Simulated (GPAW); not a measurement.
CdTe (P6_3mc), treated twice.

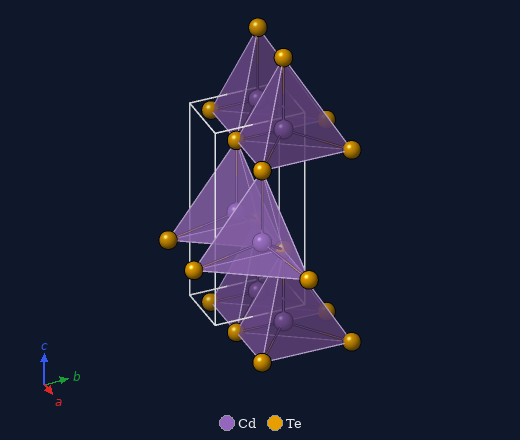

The structure (cadmium purple, tellurium orange). 2×1×1 cells are drawn. Some periodic images of atoms are drawn too.

```
Cd Te
1.0
     4.63327    0.00000    0.00000
    -2.31663    4.01253    0.00000
     0.00000    0.00000    7.60243
Cd Te
2 2
Direct
  0.33333 0.66667 0.00036
  0.66667 0.33333 0.50036
  0.33333 0.66667 0.37464
  0.66667 0.33333 0.87464
```

The cell and positions are those that the Materials Project relaxed with its own functionals (PBE, PBE+U or r2SCAN), kept fixed. This is not the form that CdTe usually takes at ambient conditions. Spin-orbit coupling is left out unless a run names it.

The first (GPAW, G0W0 on LDA, PAW, 3×3×2 mesh, 421 bands, screening to 120 eV, Godby-Needs plasmon pole) moved the gap on the mesh from 0.43 eV to 1.32 eV.

Q: What gap does the second give (GPAW, one-shot Hartree-Fock on LDA, PAW, 3×3×2 mesh, static)?

6.48 eV, that is +5.16 eV from the first. Without screening, exchange opens the gap far too much.

The 3×3×2 mesh is coarse for this cell, which bears on the long-range parts of exchange and screening.

Wall times in the study that this comes from, which may hold more runs than are used here (GPAW, CdTe, 4 atoms, cutoff 450 eV), all on 4 MPI ranks of Intel Xeon Platinum 8488C (Sapphire Rapids), shared host:

| run | level | k-mesh | bands | screening cutoff | frequencies | wall time |
| --- | --- | --- | --- | --- | --- | --- |
| SCF | LDA | 6×6×4 | – | – | – | 9.2 s |
| states at fixed density | LDA | 3×3×2 | 917 | – | – | 43 s |
| G0W0 | LDA | 3×3×2 | 421 | 120 eV | plasmon pole | 98 s |
| hybrid levels | Hartree-Fock on LDA | 3×3×2 | – | – | – | 4.1 s |

Each time is that of one step. Some steps read the files of earlier runs, which need not all be listed here.

[Paths, hosts, dates, memory and timing lines, banners, echoed tables and standing remarks are left out of the program output.]

[Logs are printed without paths, hosts, clocks, repeated set-up lines and the standing remarks that a program may print on its own settings, such as how far it seeks lower states.]

[Runs of the session that timed out or met a known fault of the program may be left out.]

[Hosts, paths, dates, database ids (printed as entryN), source tags and the programs' standing remarks are cut or masked in the printed files.]
